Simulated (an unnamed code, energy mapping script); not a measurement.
# Spin model of CuSiO3 from collinear orders

How strongly do the moments of CuSiO3 couple under r²SCAN+U (3 eV)? The plan is to run several orders and fit a Heisenberg model.

Main program and level: unnamed code; r²SCAN with U = 3 eV on Cu d, ortho-atomic projectors; plane waves, U on orthogonalised atomic orbitals unless named otherwise, collinear spin, no spin–orbit coupling.

### 1. Set-up

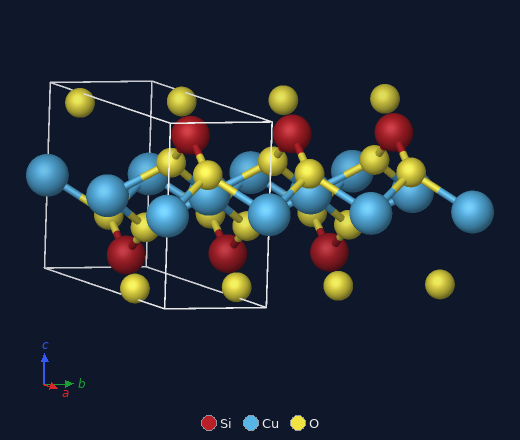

Start, viewed slightly off an axis; silicon red, copper blue, oxygen yellow. 1×3×1 cells are drawn. Bonds to atoms that aren't drawn are left out. Some periodic images of atoms are drawn too.

The cell comes from a database of computed structures, and need not be the one that the compound takes in experiment.

The U corrects the self-interaction that lets semilocal functionals spread d and f electrons too far. Its value here is typed, not computed.

### 2. A run to fix the orbital filling

A corrected shell can settle in several orbital fillings. One parallel run, with an occupation width a fifth wider than the orders use, therefore is to supply the occupation matrices. All orders start from them.

input.yaml reads:

```yaml
crystal:
  lattice:
    - [8.958139, 0.0, 0.0]
    - [0.0, 2.860253, 0.0]
    - [0.0, 0.0, 4.918236]
  atoms:
    - { symbol: Si, position: [0.75, 0.5, 0.877859] }
    - { symbol: Si, position: [0.25, 0.5, 0.122141] }
    - { symbol: Cu, position: [0.5, 0.0, 0.5], spin: 1.0 }
    - { symbol: Cu, position: [0.0, 0.0, 0.5], spin: 1.0 }
    - { symbol: O, position: [0.597254, 0.5, 0.695657] }
    - { symbol: O, position: [0.402746, 0.5, 0.304343] }
    - { symbol: O, position: [0.902746, 0.5, 0.695657] }
    - { symbol: O, position: [0.097254, 0.5, 0.304343] }
    - { symbol: O, position: [0.25, 0.0, 0.945232] }
    - { symbol: O, position: [0.75, 0.0, 0.054768] }
magnetization:
  spin_polarized: true
kpoints:
  mp_grid: { grid: [3, 9, 5] }
hamiltonian:
  xc: r2scan
  hubbard:
    sites: [{ species: Cu, l: d, u_eff: 3.0 }]
    projectors: ortho-atomic
scf:
  occupations: { method: fermi_dirac, width: 0.06 }
output:
  eigenvalues: true
```

The run is started by

```sh
dft run input.yaml --threads 4 --pin off --max-ram 14336MiB --backend cpu --events-out ev --progress --plain --runs-dir out
```

Numbers of over 12 decimals in the logs are rounded to 6 here.

What it wrote:

```text
Engine: dft, aarch64-unknown-linux-gnu
Pseudopotentials: kind: paw
Pseudopotential: Si, paw, valence charge 4, recommended cutoff 500 eV (meta_gga), Si.paw
Pseudopotential: Cu, paw, valence charge 19, recommended cutoff 500 eV (meta_gga), Cu.paw
Pseudopotential: O, paw, valence charge 6, recommended cutoff 500 eV (meta_gga), O.paw
Functional definition: r2SCAN
  parameter k0 = 0.174
  parameter k1 = 0.065
  parameter a1 = 4.9479
  exchange = r2scan_x(k0 = k0, k1 = k1, a1 = a1)
  correlation = r2scan_c
Crystal: 10 atoms, lattice volume = 126.018 Å³
Basis set: ecut = 500 eV, 3203 PW (Γ), exchange–correlation on 288×96×144 points (64 copies of the dense FFT grid, shifted against one another)
Bands: 52, of which v1, the nominal top of the filled ones, is band 41 counted from 1 (40 counted from 0)
Symmetry: 8 space group operations
Space group: Pmma (ITA 51), of the structure as read, at distance tolerance 5.0e-5 Å
Magnetic group: BNS 51.289 (UNI 387), of the structure as read, at distance tolerance 5.0e-5 Å
k-points: 30 of 135
Non-local potential: Si, projectors of the file, l = 0: 2, l = 1: 2, l = 2: 2
Non-local potential: Cu, projectors of the file, l = 0: 3, l = 1: 2, l = 2: 3, l = 3: 1
Non-local potential: O, projectors of the file, l = 0: 2, l = 1: 2, l = 2: 1
PAW form: soft (Blöchl's): semilocal exchange-correlation on the pseudo side does not see the compensation charge
PAW frozen core: Si, regenerated for the run's functional (the file was generated under x = pbe(κ = 0.804, μ = 0.219515), c = pbe(β = 0.066725))
PAW frozen core: Cu, regenerated for the run's functional (the file was generated under x = pbe(κ = 0.804, μ = 0.219515), c = pbe(β = 0.066725))
PAW frozen core: O, regenerated for the run's functional (the file was generated under x = pbe(κ = 0.804, μ = 0.219515), c = pbe(β = 0.066725))
PAW one-centre angular grid: Si, 302 points (default); XC on 160 Gauss nodes
PAW one-centre angular grid: Cu, 590 points (default); XC on 160 Gauss nodes
PAW one-centre angular grid: O, 302 points (default); XC on 160 Gauss nodes
Initial density: superposition of atomic densities (chi_scale 0.1, normalization cell, long waves kept (reshape's long-wave potential 0.19 eV rms))
Starting moments: Σ|m| = 2 μB on 2 of 10 sites
Initial wavefunctions: pseudopotential atomic-orbital guess
Functional: x = r2scan, c = r2scan; τ floored in thin density (d = 2e-4 eV/Å³)
SCF iter   1: F=—  HF=-17957.378646 eV  |F-HF|=—  |Δ(HF+E_count)|=         —  Δρ=1.11e-1 (↑3.60e-2 ↓1.11e-1)  dr2=1.91e1  dr2_τ=2.26e-1  dr2_m=3.11e0  M=0.602 μB ∫|m|=0.657 μB  β_m=0.30  ethr=3.10e-3  ⟨swp⟩=6.2  Hψ=12887  notcnv=0  defer=22
[...]
SCF iter  18: F=—  HF=-17956.189963 eV  |F-HF|=—  |Δ(HF+E_count)|=   3.88e-6  Δρ=2.22e-5 (↑2.22e-5 ↓2.17e-5)  dr2=1.06e-6  dr2_τ=2.02e-8  dr2_m=1.12e-8  M=2.000 μB ∫|m|=2.207 μB  β_m=1.20  ethr=6.63e-9  ⟨swp⟩=2.0  Hψ=5383  notcnv=0  defer=197  κ⁻¹=3.1e-5(r=8)
SCF iter  19: F=—  HF=-17956.189963 eV  |F-HF|=—  |Δ(HF+E_count)|=   5.22e-8  Δρ=1.29e-5 (↑9.73e-6 ↓1.29e-5)  dr2=2.77e-7  dr2_τ=5.57e-9  dr2_m=1.09e-8  M=2.000 μB ∫|m|=2.207 μB  β_m=1.20  ethr=1.29e-9  ⟨swp⟩=2.0  Hψ=4335  notcnv=0  defer=197  κ⁻¹=3.2e-5(r=8)
SCF iter  20: F=-17956.189964 eV  HF=-17956.189964 eV  |F-HF|=1.45e-7  |Δ(HF+E_count)|=   5.23e-7  Δρ=5.28e-6 (↑4.89e-6 ↓5.28e-6)  dr2=6.44e-8  dr2_τ=8.37e-10  dr2_m=7.90e-10  M=2.000 μB ∫|m|=2.207 μB  ethr=1.22e-10  ⟨swp⟩=9.4  Hψ=12012  notcnv=0
SCF 1 converged in 20 iterations: F = -17956.189964 eV  dr2 = 6.44e-8
[...]
this state was not tested for a lower state beside it, because the mixer in use, unlike msr1, does not test its closes by its own steps (another_mixer; see scf.mixing.algorithm and scf.lower_state_search)
SCF converged after 20 iterations
Magnetization: 2.0000 μB (42.0000 up, 40.0000 down)
Absolute magnetization: 2.1760 μB (∫|ρ↑−ρ↓|, with the PAW one-centre terms)
Spin contamination: 0.0036 ħ² per cell (⟨S²⟩ above its minimum at these occupations)
Per-site moments (μB) at R_I (Å): [(0.00374076, 0.674701), (0.00374076, 0.674701), (0.739443, 0.796699), (0.739443, 0.796699), (0.107857, 0.674701), (0.107857, 0.674701), (0.107857, 0.674701), (0.107857, 0.674701), (0.013947, 0.690528), (0.013947, 0.690528)]
Free energy (F): -17956.189964 eV
Harris-Foulkes:  -17956.189964 eV  (|F-HF|=1.45e-7)
Internal energy: -17956.189964 eV  (E = F + TS)
E sigma→0 (E₀):  -17956.189964 eV
Fermi energy:    6.229074 eV
--- Per-component energies (eV) ---
  E_band       = -1344.398507
  E_kinetic    = 1745.192061
  E_local      = -14917.306297  (includes V_loc(G=0)·N_el)
  E_nonlocal   = 1114.129366
  E_hartree    = 6425.030696
  E_xc         = -710.150103
  E_vxc        = -982.812606  (∫ρ·V_xc dr)
  E_hubbard    = 0.828431  (on-site DFT+U / exact-exchange correction)
  E_vhub       = -26.081095  (the Hubbard potential's part of the band-sum identity)
  E_paw        = -5347.997486  (= ΣΔE_a)
  E_vpaw       = -1191.125574  (= ΣTr[D̂ρ^β])
  E_aug_tail   = 0.006193  (compensation charges beyond the density's cutoff)
  E_vtau       = 63.555517  (kinetic-family band-sum trace: ∫τ·v_τ [+ j·A + Jᵃ·Aᵃ] dr)
  E_ewald      = -6264.976098
  E_core_change = -0.946727  (= ΣΔE_core)
  E_smearing   = -0.000000  (= −TS)
  E_closure    = 0.000000  (closes the sum)
  Σ components = -17956.189964   (vs F -17956.189964, Δ=0.00e0)
--- Band table (eV; the first three rows and the last of 60) ---
  k-point 0 ↑: bands = [... 37 lower, 3.0662, 3.1364, 4.2843, 4.9763, 5.2077, 8.9974, 10.7898, 12.0880, ... 7 higher]
  k-point 1 ↑: bands = [... 37 lower, 3.2039, 3.3111, 4.3439, 4.9708, 5.2008, 9.4597, 11.0125, 12.1607, ... 7 higher]
  k-point 2 ↑: bands = [... 37 lower, 3.3075, 3.5453, 4.4550, 4.9621, 5.1896, 10.5900, 11.4814, 11.9119, ... 7 higher]
  k-point 29 ↓: bands = [... 37 lower, 3.5032, 4.1807, 4.3663, 7.4666, 7.5177, 12.7584, 13.1869, 13.5629, ... 7 higher]
Occupation matrices written to <dir>
```

The job ended after 29 s (4 threads of Arm Neoverse V1, shared host; peak memory 1 GiB).

In the SCF lines HF is the Harris–Foulkes energy and dr2 the Hartree energy of the density residual, in eV; the loop may stop once dr2 is under the threshold and the program's other checks hold. Hψ counts applications of the Hamiltonian.

Numbers from this step:

| Property | Result |
| --- | --- |
| final state | ferromagnetic |
| electrons in the corrected shells | 9.246, 9.246 e |
| largest moment | 0.739 μB |

### 3. Run 1 (parallel; cell A, 20 atoms)

The parallel order is the zero of energy for this cell and mesh.

input.yaml reads:

```yaml
crystal:
  lattice:
    - [0.0, 0.0, -4.918236]
    - [0.0, -5.720506, 0.0]
    - [-8.958139, 0.0, 0.0]
  atoms:
    - { symbol: Si, position: [0.122141, 0.25, 0.25] }
    - { symbol: Si, position: [0.122141, 0.75, 0.25] }
    - { symbol: Si, position: [0.877859, 0.25, 0.75] }
    - { symbol: Si, position: [0.877859, 0.75, 0.75] }
    - { symbol: Cu, position: [0.5, 0.5, 0.5], spin: 1.0 }
    - { symbol: Cu, position: [0.5, 0.0, 0.5], spin: 1.0 }
    - { symbol: Cu, position: [0.5, 0.5, 0.0], spin: 1.0 }
    - { symbol: Cu, position: [0.5, 0.0, 0.0], spin: 1.0 }
    - { symbol: O, position: [0.304343, 0.25, 0.402746] }
    - { symbol: O, position: [0.304343, 0.75, 0.402746] }
    - { symbol: O, position: [0.695657, 0.25, 0.597254] }
    - { symbol: O, position: [0.695657, 0.75, 0.597254] }
    - { symbol: O, position: [0.304343, 0.25, 0.097254] }
    - { symbol: O, position: [0.304343, 0.75, 0.097254] }
    - { symbol: O, position: [0.695657, 0.25, 0.902746] }
    - { symbol: O, position: [0.695657, 0.75, 0.902746] }
    - { symbol: O, position: [0.054768, 0.5, 0.75] }
    - { symbol: O, position: [0.054768, 0.0, 0.75] }
    - { symbol: O, position: [0.945232, 0.5, 0.25] }
    - { symbol: O, position: [0.945232, 0.0, 0.25] }
magnetization:
  spin_polarized: true
kpoints:
  mp_grid: { grid: [5, 5, 3] }
hamiltonian:
  xc: r2scan
  hubbard:
    sites:
      - { species: Cu, l: d, u_eff: 3.0 }
      - { site: 4, l: d, u_eff: 3.0, starting_ns: [{ spin: up, occupation_matrix: cu3_major }, { spin: down, occupation_matrix: cu3_minor }] }
      - { site: 5, l: d, u_eff: 3.0, starting_ns: [{ spin: up, occupation_matrix: cu3_major }, { spin: down, occupation_matrix: cu3_minor }] }
      - { site: 6, l: d, u_eff: 3.0, starting_ns: [{ spin: up, occupation_matrix: cu4_major }, { spin: down, occupation_matrix: cu4_minor }] }
      - { site: 7, l: d, u_eff: 3.0, starting_ns: [{ spin: up, occupation_matrix: cu4_major }, { spin: down, occupation_matrix: cu4_minor }] }
    projectors: ortho-atomic
    occupation_matrices:
      cu3_major:
        matrix:
          - [0.996, -0.002, 0.0, -0.002, 0.0]
          - [-0.002, 0.989, 0.0, -0.006, 0.0]
          - [0.0, 0.0, 0.993, 0.0, 0.002]
          - [-0.002, -0.006, 0.0, 0.993, 0.0]
          - [0.0, 0.0, 0.002, 0.0, 0.994]
      cu3_minor:
        matrix:
          - [0.996, -0.002, 0.0, -0.002, 0.0]
          - [-0.002, 0.987, 0.0, -0.007, 0.0]
          - [0.0, 0.0, 0.632, 0.0, 0.343]
          - [-0.002, -0.007, 0.0, 0.992, 0.0]
          - [0.0, 0.0, 0.343, 0.0, 0.674]
      cu4_major:
        matrix:
          - [0.996, 0.002, 0.0, -0.002, 0.0]
          - [0.002, 0.989, 0.0, 0.006, 0.0]
          - [0.0, 0.0, 0.993, 0.0, -0.002]
          - [-0.002, 0.006, 0.0, 0.993, 0.0]
          - [0.0, 0.0, -0.002, 0.0, 0.994]
      cu4_minor:
        matrix:
          - [0.996, 0.002, 0.0, -0.002, 0.0]
          - [0.002, 0.987, 0.0, 0.007, 0.0]
          - [0.0, 0.0, 0.632, 0.0, -0.343]
          - [-0.002, 0.007, 0.0, 0.992, 0.0]
          - [0.0, 0.0, -0.343, 0.0, 0.674]
scf:
  occupations: { method: fermi_dirac, width: 0.05 }
output:
  eigenvalues: true
```

What it wrote:

```text
[...]
Crystal: 20 atoms, lattice volume = 252.035 Å³
Basis set: ecut = 500 eV, 6413 PW (Γ), exchange–correlation on 144×180×288 points (64 copies of the dense FFT grid, shifted against one another)
Bands: 104, of which v1, the nominal top of the filled ones, is band 82 counted from 1 (81 counted from 0)
Symmetry: 16 space group operations
[...]
k-points: 18 of 75
[...]
Starting moments: Σ|m| = 4 μB on 4 of 20 sites
[...]
SCF iter   1: F=—  HF=-35913.948800 eV  |F-HF|=—  |Δ(HF+E_count)|=         —  Δρ=7.71e-2 (↑4.39e-2 ↓7.71e-2)  dr2=2.70e1  dr2_τ=5.42e-1  dr2_m=2.41e0  M=3.491 μB ∫|m|=3.607 μB  β_m=0.30  ethr=3.10e-3  ⟨swp⟩=6.0  Hψ=15123  notcnv=0  defer=172
[...]
SCF iter   2: F=—  HF=-35911.158780 eV  |F-HF|=—  |Δ(HF+E_count)|=    2.79e0  Δρ=3.60e-2 (↑3.07e-2 ↓3.60e-2)  dr2=9.36e0  dr2_τ=7.44e-2  dr2_m=5.25e-1  M=4.000 μB ∫|m|=4.183 μB  β_m=0.30  ethr=3.10e-3  ⟨swp⟩=2.2  Hψ=7302  notcnv=0  defer=512  κ⁻¹=1.0e0(r=1)
[...]
spin=Collinear: Resta preconditioning applied to the charge; magnetization (m = ρ↑ − ρ↓) channel mixes plain (no charge-response kernel on spin).
SCF iter   3: F=—  HF=-35911.137904 eV  |F-HF|=—  |Δ(HF+E_count)|=   2.09e-2  Δρ=2.37e-2 (↑1.70e-2 ↓2.37e-2)  dr2=3.05e0  dr2_τ=4.28e-2  dr2_m=2.64e-1  M=4.000 μB ∫|m|=4.228 μB  β_m=0.30  ethr=3.10e-3  ⟨swp⟩=2.5  Hψ=6521  notcnv=0  defer=512  κ⁻¹=2.0e-1(r=2)
[...]
SCF iter  17: F=-35912.379968 eV  HF=-35912.379968 eV  |F-HF|=5.91e-8  |Δ(HF+E_count)|=   1.24e-7  Δρ=2.69e-6 (↑2.17e-6 ↓2.69e-6)  dr2=1.75e-8  dr2_τ=2.52e-10  dr2_m=1.10e-9  M=4.000 μB ∫|m|=4.414 μB  ethr=5.49e-11  ⟨swp⟩=2.9  Hψ=7780  notcnv=0
SCF 1 converged in 17 iterations: F = -35912.379968 eV  dr2 = 1.75e-8
[...]
SCF converged after 17 iterations
Magnetization: 4.0000 μB (84.0000 up, 80.0000 down)
Absolute magnetization: 4.3515 μB (∫|ρ↑−ρ↓|, with the PAW one-centre terms)
[...]
Per-site moments (μB) at R_I (Å): [(0.00374078, 0.674701), (0.00374078, 0.674701), (0.00374078, 0.674701), (0.00374078, 0.674701), (0.739417, 0.796699), (0.739417, 0.796699), (0.739417, 0.796699), (0.739417, 0.796699), (0.107869, 0.674701), (0.107869, 0.674701), (0.107869, 0.674701), (0.107869, 0.674701), (0.107869, 0.674701), (0.107869, 0.674701), (0.107869, 0.674701), (0.107869, 0.674701), (0.013947, 0.690528), (0.013947, 0.690528), (0.013947, 0.690528), (0.013947, 0.690528)]
Free energy (F): -35912.379968 eV
[...]
Internal energy: -35912.379968 eV  (E = F + TS)
E sigma→0 (E₀):  -35912.379968 eV
Fermi energy:    6.234711 eV
[...]
--- Specified on-site occupations, and those of the state reported ---
  electrons in the specified blocks: 36.9840 specified, 36.9841 found
  site 4 (l=d) ↑: largest change of an orbital's occupation 0.0008; electrons 4.9650 specified, 4.9647 found; spectral distance 0.0011
[...]
site 6 (l=d) ↓: largest change of an orbital's occupation 0.0006; electrons 4.2810 specified, 4.2814 found; spectral distance 0.0004
[...]
--- Band table (eV; the first three rows and the last of 36) ---
  k-point 0 ↑: bands = [... 78 lower, 3.7938, 4.0456, 4.2843, 4.4095, 4.9763, 5.2077, 8.9974, 10.7898, ... 18 higher]
  k-point 1 ↑: bands = [... 78 lower, 3.8045, 4.0870, 4.0897, 4.2935, 5.0368, 5.1523, 9.3941, 10.2789, ... 18 higher]
  k-point 2 ↑: bands = [... 78 lower, 4.0221, 4.0736, 4.2503, 4.3064, 4.7289, 5.0218, 9.4284, 11.1182, ... 18 higher]
  k-point 17 ↓: bands = [... 78 lower, 4.2862, 4.4326, 7.3871, 7.4405, 7.5157, 7.6067, 11.9173, 12.3252, ... 18 higher]
Occupation matrices written to <dir>
```

It took 53 s on 4 threads; peak memory 2.2 GiB; 3.5 min of CPU time.

Spin moment in the sphere by atom:

| atom | spin moment in the sphere (μB) |
| --- | --- |
| Si1 | 0.004 |
| Si2 | 0.004 |
| Si3 | 0.004 |
| Si4 | 0.004 |
| Cu5 | 0.739 |
| Cu6 | 0.739 |
| Cu7 | 0.739 |
| Cu8 | 0.739 |
| O9 | 0.108 |
| O10 | 0.108 |
| O11 | 0.108 |
| O12 | 0.108 |
| O13 | 0.108 |
| O14 | 0.108 |
| O15 | 0.108 |
| O16 | 0.108 |
| O17 | 0.014 |
| O18 | 0.014 |
| O19 | 0.014 |
| O20 | 0.014 |

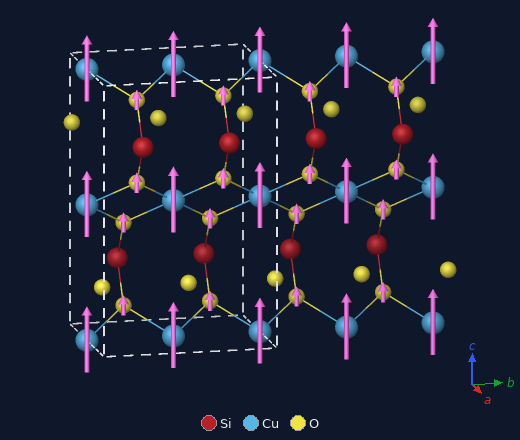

Spin moment in the sphere as arrows, the longest 0.739 μB. Up and down stand for the sign. Arrows give size and sign along the axis of quantisation, drawn up and down the page. Each arrow also spans its atom, so small moments look longer than they are. Bonds to atoms that aren't drawn are left out. 1×2×1 cells are drawn. Some periodic images of atoms are drawn too.

The run ends ferromagnetic.

[end of part 1 of 3]

[Logs and program files are shortened in this print: banners, set-up blocks, solver, clock and traceback lines can be left out without a mark of their own.]

[Logs are printed without paths, hosts, clocks, repeated set-up lines and the standing remarks that a program may print on its own settings, such as how far it seeks lower states.]

[Hosts, paths, dates, database ids (printed as entryN), source tags and the programs' standing remarks are cut or masked in the printed files.]

[Where a cell is said to come from a database of computed structures, the database is the Materials Project.]
